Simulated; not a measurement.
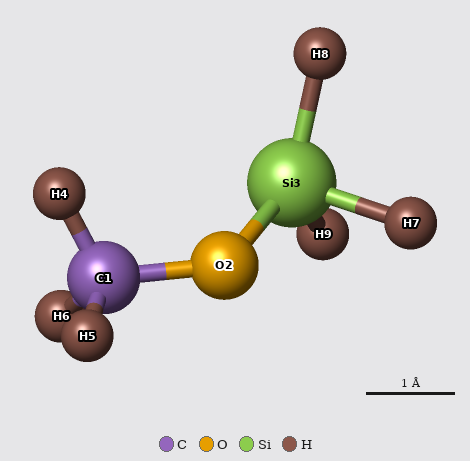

**Figure 1.** The input geometry (ball-and-stick view, seen at a tilt; atoms are numbered from 1 in the order of the input).

Geometry relaxation of CH6OSi

- system: CH6OSi
- method: RKS PBE0-D4/def2-TZVP

Figures and captions count atoms from 1; the log counts them from 0 in places.

Input file
```yaml
crystal:
  periodic: [false, false, false]
  atoms:
    - {symbol: C, position_ang: [-1.172180, 0.977832, 0.001927]}
    - {symbol: O, position_ang: [-0.148494, 0.385563, 0.733050]}
    - {symbol: Si, position_ang: [0.965571, -0.761579, 0.121172]}
    - {symbol: H, position_ang: [-0.803283, 1.550474, -0.860417]}
    - {symbol: H, position_ang: [-1.715520, 1.669499, 0.662924]}
    - {symbol: H, position_ang: [-1.892379, 0.246885, -0.391448]}
    - {symbol: H, position_ang: [1.600473, -0.778312, 1.547526]}
    - {symbol: H, position_ang: [2.273929, -0.334558, -0.528839]}
    - {symbol: H, position_ang: [0.674919, -2.255119, 0.160141]}
basis:
  gaussian: {orbitals: def2-TZVP}
hamiltonian: {xc: pbe0, dispersion: d4}
relax: {f_tol: 0.005, max_steps: 200}
```

Launch command:
```bash
dft run in.yaml --threads 4 --pin off --events-out ev --progress --plain --max-ram 9574MiB
```

What the program printed
```
Functional definition: PBE0
  name "PBE0"
  cite "Adamo & Barone, J. Chem. Phys. 110, 6158 (1999) doi:10.1063/1.478522"
  cite "Perdew, Burke & Ernzerhof, Phys. Rev. Lett. 77, 3865 (1996) doi:10.1103/PhysRevLett.77.3865"
  parent pbe
  parameter a = 0.25
  parameter kappa = 0.804
  parameter beta = 0.06672455060314922
  exchange = (1 - a)*pbe_x(kappa = kappa, mu = beta*pi^2/3) + a*exact_x
  correlation = pbe_c(beta = beta)
863 factors; their error is unknown
mean field evaluation 1: about -11048.3886 eV, gradient 4.9e1 eV
mean field evaluation 2: about -11038.5907 eV, gradient 8.6e1 eV
mean field evaluation 4: about -11053.2369 eV, gradient 3.8e0 eV
mean field evaluation 8: about -11053.2678 eV, gradient 1.8e-2 eV
mean field evaluation 16: about -11053.2998 eV, gradient 1.1e-5 eV
mean field -11053.29984911 eV, -406.2012772592 hartree, gradient 1.1e-5 eV, S^2 0.000000; 0 other end points of the search recorded, 0 dependent functions left out
the calculation of the forces begins
reference -11053.29988148 eV, -406.2012784487 hartree; 17, 17 occupied and 118, 118 virtual orbitals, 863 factors
relax step   1: F+E_penalty+E_count = -11053.40574034 eV  Δ(F+E_penalty+E_count) = +0.000e0 eV  max|allowed force component| = 4.499e0 eV/Å  Δτ_max = 0.0000 Å  (26 SCF iters, accepted)
these checks for a lower state are left out or cut short: starts, cluster_reference, orbital_swaps, neighbouring_geometries, increment
863 factors; their error is unknown
mean field -11054.15455819 eV, -406.2326872384 hartree, gradient 1.5e-5 eV, S^2 0.000000; 0 other end points of the search recorded, 0 dependent functions left out
the calculation of the forces begins
reference -11054.15459003 eV, -406.2326884086 hartree; 17, 17 occupied and 118, 118 virtual orbitals, 863 factors
relax step   2: F+E_penalty+E_count = -11054.25978484 eV  Δ(F+E_penalty+E_count) = -8.540e-1 eV  max|allowed force component| = 1.343e0 eV/Å  Δτ_max = 0.1947 Å  (28 SCF iters, accepted)
these checks for a lower state are left out or cut short: starts, cluster_reference, orbital_swaps, neighbouring_geometries, increment
863 factors; their error is unknown
mean field -11054.47322476 eV, -406.2443980190 hartree, gradient 5.5e-6 eV, S^2 0.000000; 0 other end points of the search recorded, 0 dependent functions left out
the calculation of the forces begins
reference -11054.47325594 eV, -406.2443991646 hartree; 17, 17 occupied and 118, 118 virtual orbitals, 863 factors
relax step   3: F+E_penalty+E_count = -11054.58016898 eV  Δ(F+E_penalty+E_count) = -3.204e-1 eV  max|allowed force component| = 5.047e-1 eV/Å  Δτ_max = 0.1996 Å  (28 SCF iters, accepted)
these checks for a lower state are left out or cut short: starts, cluster_reference, orbital_swaps, neighbouring_geometries, increment
863 factors; their error is unknown
mean field evaluation 32: about -11054.3716 eV, gradient 6.2e0 eV
mean field -11054.53308669 eV, -406.2465979044 hartree, gradient 2.3e-5 eV, S^2 0.000000; 0 other end points of the search recorded, 0 dependent functions left out
the calculation of the forces begins
reference -11054.53311729 eV, -406.2465990288 hartree; 17, 17 occupied and 118, 118 virtual orbitals, 863 factors
relax step   4: F+E_penalty+E_count = -11054.64159496 eV  Δ(F+E_penalty+E_count) = -6.143e-2 eV  max|allowed force component| = 4.768e-1 eV/Å  Δτ_max = 0.1617 Å  (27 SCF iters, accepted)
these checks for a lower state are left out or cut short: starts, cluster_reference, orbital_swaps, neighbouring_geometries, increment
863 factors; their error is unknown
mean field -11054.54094722 eV, -406.2468867734 hartree, gradient 1.4e-5 eV, S^2 0.000000; 0 other end points of the search recorded, 0 dependent functions left out
the calculation of the forces begins
reference -11054.54097785 eV, -406.2468878989 hartree; 17, 17 occupied and 118, 118 virtual orbitals, 863 factors
relax step   5: F+E_penalty+E_count = -11054.64968169 eV  Δ(F+E_penalty+E_count) = -8.087e-3 eV  max|allowed force component| = 7.804e-2 eV/Å  Δτ_max = 0.0301 Å  (28 SCF iters, accepted)
these checks for a lower state are left out or cut short: starts, cluster_reference, orbital_swaps, neighbouring_geometries, increment
863 factors; their error is unknown
mean field -11054.54126646 eV, -406.2468985050 hartree, gradient 1.4e-5 eV, S^2 0.000000; 0 other end points of the search recorded, 0 dependent functions left out
the calculation of the forces begins
reference -11054.54129705 eV, -406.2468996293 hartree; 17, 17 occupied and 118, 118 virtual orbitals, 863 factors
relax step   6: F+E_penalty+E_count = -11054.65004736 eV  Δ(F+E_penalty+E_count) = -3.657e-4 eV  max|allowed force component| = 1.180e-2 eV/Å  Δτ_max = 0.0067 Å  (29 SCF iters, accepted)
these checks for a lower state are left out or cut short: starts, cluster_reference, orbital_swaps, neighbouring_geometries, increment
863 factors; their error is unknown
mean field -11054.54126628 eV, -406.2468984984 hartree, gradient 1.5e-5 eV, S^2 0.000000; 0 other end points of the search recorded, 0 dependent functions left out
the calculation of the forces begins
reference -11054.54129686 eV, -406.2468996225 hartree; 17, 17 occupied and 118, 118 virtual orbitals, 863 factors
relax step   7: F+E_penalty+E_count = -11054.65005520 eV  Δ(F+E_penalty+E_count) = -7.835e-6 eV  max|allowed force component| = 1.020e-3 eV/Å  Δτ_max = 0.0011 Å  (20 SCF iters, accepted)
863 factors; their error is unknown
mean field evaluation 64: about -11054.4883 eV, gradient 3.2e0 eV
```

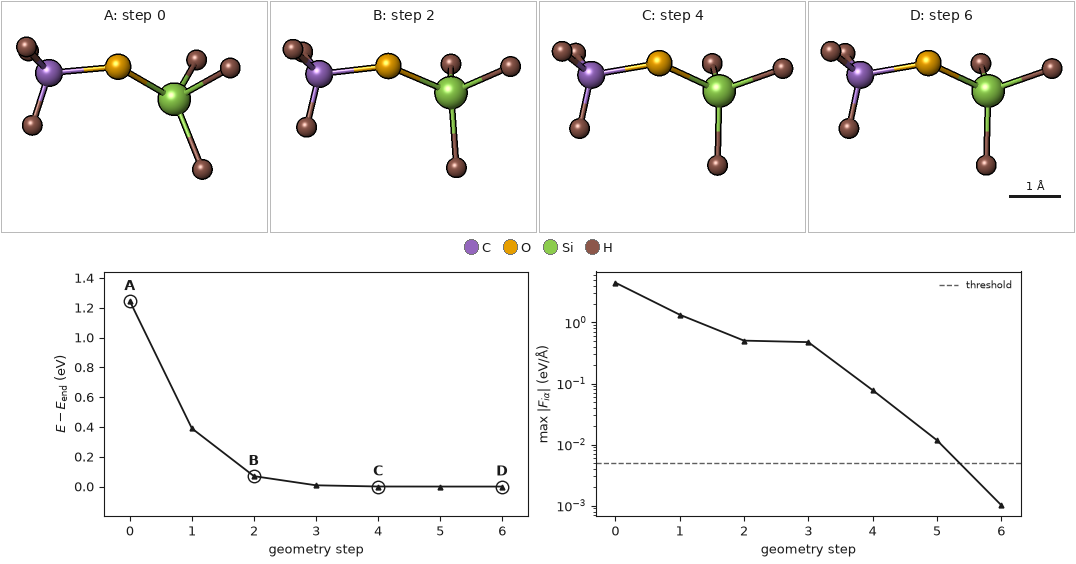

**Figure 2.** Frames of the relaxation (ball-and-stick view, seen at a tilt) above the curves, on which the letters mark them (the first geometry is step 0 here and step 1 in the log).

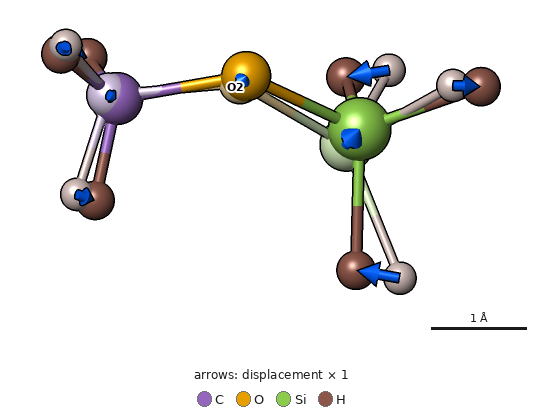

**Figure 3.** Start (faint) and end (solid) with the displacements as blue arrows, at true length (ball-and-stick view, seen at a tilt). The two geometries are laid on each other by the best rigid fit. The energy falls by 1.244 eV in 6 geometry steps. Largest force component: 4.5 eV/Å at the start, 0.001 eV/Å at the end. The largest moves after the best rigid fit, 0.47 Å, are those of H8 and H9. By element the largest moves are H 0.47 Å, Si 0.33 Å, O 0.15 Å, C 0.11 Å. Among the contacts that change: Si3–H7 1.561 → 1.480 Å, O2–Si3 1.712 → 1.642 Å, Si3–H8 1.522 → 1.490 Å, C1–O2 1.390 → 1.408 Å. Among the angles that change: O2–Si3–H7 86.9° → 106.5°, H7–Si3–H8 92.5° → 110.3°, H7–Si3–H9 92.5° → 110.3°. (Atoms are counted from 1 in the order of the input.)

```
mean field -11054.54126628 eV, -406.2468984984 hartree, gradient 1.5e-5 eV, S^2 0.000000; 1 other end points of the search recorded, 0 dependent functions left out
the calculation of the forces begins
reference -11054.54129686 eV, -406.2468996225 hartree; 17, 17 occupied and 118, 118 virtual orbitals, 863 factors
Total energy: -11054.65008578 eV, -406.2508975415 hartree
Atom 0 at    -1.092476     0.900147    -0.029515 Å, force    -0.000085     0.000006    -0.000175 eV/Å
Atom 1 at    -0.125969     0.418323     0.874136 Å, force     0.001020    -0.000484     0.000922 eV/Å
Atom 2 at     1.011163    -0.684383     0.441567 Å, force    -0.000883     0.000502    -0.000647 eV/Å
Atom 3 at    -0.627518     1.407986    -0.882808 Å, force     0.000403     0.000250    -0.000695 eV/Å
Atom 4 at    -1.725199     1.617118     0.496057 Å, force    -0.000469     0.000532     0.000521 eV/Å
Atom 5 at    -1.726966     0.090582    -0.409267 Å, force    -0.000342    -0.000698    -0.000388 eV/Å
Atom 6 at     1.832593    -0.936359     1.647180 Å, force     0.000349    -0.000054     0.000650 eV/Å
Atom 7 at     1.862183    -0.163991    -0.665756 Å, force     0.000018    -0.000103    -0.000086 eV/Å
Atom 8 at     0.375226    -1.948737    -0.025559 Å, force    -0.000010     0.000048    -0.000102 eV/Å
Dipole moment:    -0.121931     0.032810    -0.192098 e Å
```

Trajectory as extended XYZ (Å, eV, eV/Å), 7 frames, from step=1 to step=7
```
9
Properties=species:S:1:pos:R:3:forces:R:3 step=1 energy=-11053.40574
C    -1.1722    0.9778    0.0019   -0.7223   0.4359  -0.4596
O    -0.1485    0.3856    0.7330    0.8212  -1.2217  -1.4996
Si    0.9656   -0.7616    0.1212    1.3814   0.4639   4.4987
H    -0.8033    1.5505   -0.8604    0.0446   0.0626   0.0923
H    -1.7155    1.6695    0.6629    0.1294  -0.1639  -0.1559
H    -1.8924    0.2469   -0.3914   -0.0153  -0.0099   0.1186
H     1.6005   -0.7783    1.5475    0.0113  -0.3103  -0.8366
H     2.2739   -0.3346   -0.5288   -1.1063   0.0339  -0.7579
H     0.6749   -2.2551    0.1601   -0.5438   0.7094  -1.0001
9
Properties=species:S:1:pos:R:3:forces:R:3 step=2 energy=-11054.25979
C    -1.1770    0.9711   -0.0282   -0.2767   0.2205  -0.0275
O    -0.1519    0.3822    0.7161    1.1781  -1.2742  -0.8175
Si    1.0429   -0.7618    0.2998   -0.1723   0.6254   1.3432
H    -0.8021    1.5570   -0.8751    0.0520  -0.0420  -0.0242
H    -1.7108    1.6581    0.6422    0.0626  -0.1032  -0.1422
H    -1.9028    0.2394   -0.4011    0.0432  -0.0528  -0.0203
H     1.6746   -0.8100    1.6315    0.2309  -0.1465   0.1288
H     2.1945   -0.3196   -0.6098   -0.9734  -0.1114  -0.0416
H     0.6157   -2.2159    0.0705   -0.1443   0.8842  -0.3988
9
Properties=species:S:1:pos:R:3:forces:R:3 step=3 energy=-11054.58017
C    -1.1459    0.9470   -0.0232    0.1527  -0.2331  -0.2925
O    -0.1350    0.3858    0.7648    0.5047  -0.3552   0.1813
Si    1.0370   -0.7241    0.3913   -0.1178   0.2249   0.3529
H    -0.7039    1.4775   -0.8711   -0.1487   0.1062  -0.1244
H    -1.7381    1.6540    0.5671    0.1584  -0.1156   0.0469
H    -1.8055    0.1588   -0.3968   -0.1727   0.0775  -0.1137
H     1.7648   -0.8669    1.6827   -0.0032  -0.0543  -0.1584
H     2.0125   -0.2555   -0.6608   -0.3692  -0.0445   0.1326
H     0.4971   -2.0758   -0.0080   -0.0041   0.3941  -0.0247
9
Properties=species:S:1:pos:R:3:forces:R:3 step=4 energy=-11054.64159
C    -1.0992    0.9008   -0.0434    0.0182   0.1557   0.4768
O    -0.1187    0.4010    0.8440   -0.3547   0.2827  -0.0360
Si    1.0211   -0.6930    0.4410    0.1184  -0.1276  -0.0818
H    -0.6544    1.4256   -0.8911    0.1113   0.0205  -0.0965
H    -1.7113    1.6145    0.5201    0.0479  -0.0886  -0.1349
H    -1.7525    0.1105   -0.4184   -0.0244  -0.1414  -0.0383
H     1.8341   -0.9352    1.6533    0.0080   0.0034   0.0279
H     1.8804   -0.1628   -0.6522    0.0365  -0.0541  -0.0581
H     0.3835   -1.9607   -0.0073    0.0388  -0.0505  -0.0591
9
Properties=species:S:1:pos:R:3:forces:R:3 step=5 energy=-11054.64968
C    -1.0929    0.9003   -0.0301   -0.0430   0.0078  -0.0780
O    -0.1263    0.4164    0.8687    0.0395  -0.0218   0.0305
Si    1.0122   -0.6858    0.4402    0.0031  -0.0057  -0.0086
H    -0.6310    1.4143   -0.8833   -0.0174  -0.0469   0.0249
H    -1.7220    1.6158    0.4990   -0.0332   0.0367   0.0251
H    -1.7340    0.0931   -0.4084    0.0470   0.0301  -0.0028
H     1.8294   -0.9332    1.6484    0.0121  -0.0047   0.0148
H     1.8677   -0.1669   -0.6646   -0.0075  -0.0018  -0.0014
H     0.3798   -1.9532   -0.0239   -0.0006   0.0065  -0.0045
9
Properties=species:S:1:pos:R:3:forces:R:3 step=6 energy=-11054.65005
C    -1.0926    0.9003   -0.0294   -0.0040  -0.0009  -0.0118
O    -0.1260    0.4178    0.8731    0.0059  -0.0014   0.0095
Si    1.0114   -0.6847    0.4414   -0.0035   0.0012  -0.0046
H    -0.6283    1.4083   -0.8830    0.0018   0.0017   0.0007
H    -1.7247    1.6171    0.4969   -0.0039   0.0039   0.0019
H    -1.7276    0.0913   -0.4096   -0.0009  -0.0016   0.0018
H     1.8321   -0.9358    1.6473    0.0040  -0.0014   0.0055
H     1.8629   -0.1644   -0.6655    0.0008  -0.0002  -0.0017
H     0.3760   -1.9493   -0.0253   -0.0002  -0.0014  -0.0013
9
Properties=species:S:1:pos:R:3:forces:R:3 step=7 energy=-11054.65006
C    -1.0925    0.9001   -0.0295   -0.0001   0.0000  -0.0002
O    -0.1260    0.4183    0.8741    0.0010  -0.0005   0.0009
Si    1.0112   -0.6844    0.4416   -0.0009   0.0005  -0.0006
H    -0.6275    1.4080   -0.8828    0.0004   0.0003  -0.0007
H    -1.7252    1.6171    0.4961   -0.0005   0.0005   0.0005
H    -1.7270    0.0906   -0.4093   -0.0003  -0.0007  -0.0004
H     1.8326   -0.9364    1.6472    0.0003  -0.0001   0.0006
H     1.8622   -0.1640   -0.6658    0.0000  -0.0001  -0.0001
H     0.3752   -1.9487   -0.0256    0.0000   0.0000  -0.0001
```

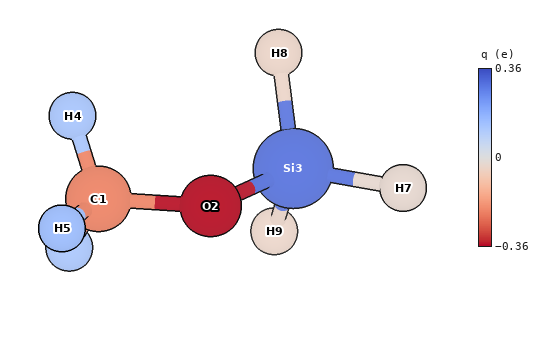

**Figure 4.** Mulliken charges, as the colour of each atom (ball-and-stick view, seen at a tilt; atoms are numbered from 1 in the order of the input; Mulliken charges depend strongly on the basis). By element: C −0.21, O −0.35, Si +0.30 and H −0.04 to +0.13 e.

Results in brief

| quantity | value |
| --- | --- |
| outcome | converged |
| total energy | −11054.6501 eV |
| mean-field energy | −11054.5413 eV |
| dispersion energy | −0.1088 eV |
| SCF solution under orbital rotations | stable |
| largest force (length of the vector) at the end | 0.001 eV/Å |
| dipole moment | 1.10 D |
| hardware | 4 threads of Intel Xeon, 15 GiB of memory available, shared host |
| wall time | 7.5 s (CPU time 24 s) |
| peak memory | 0.5 GiB |
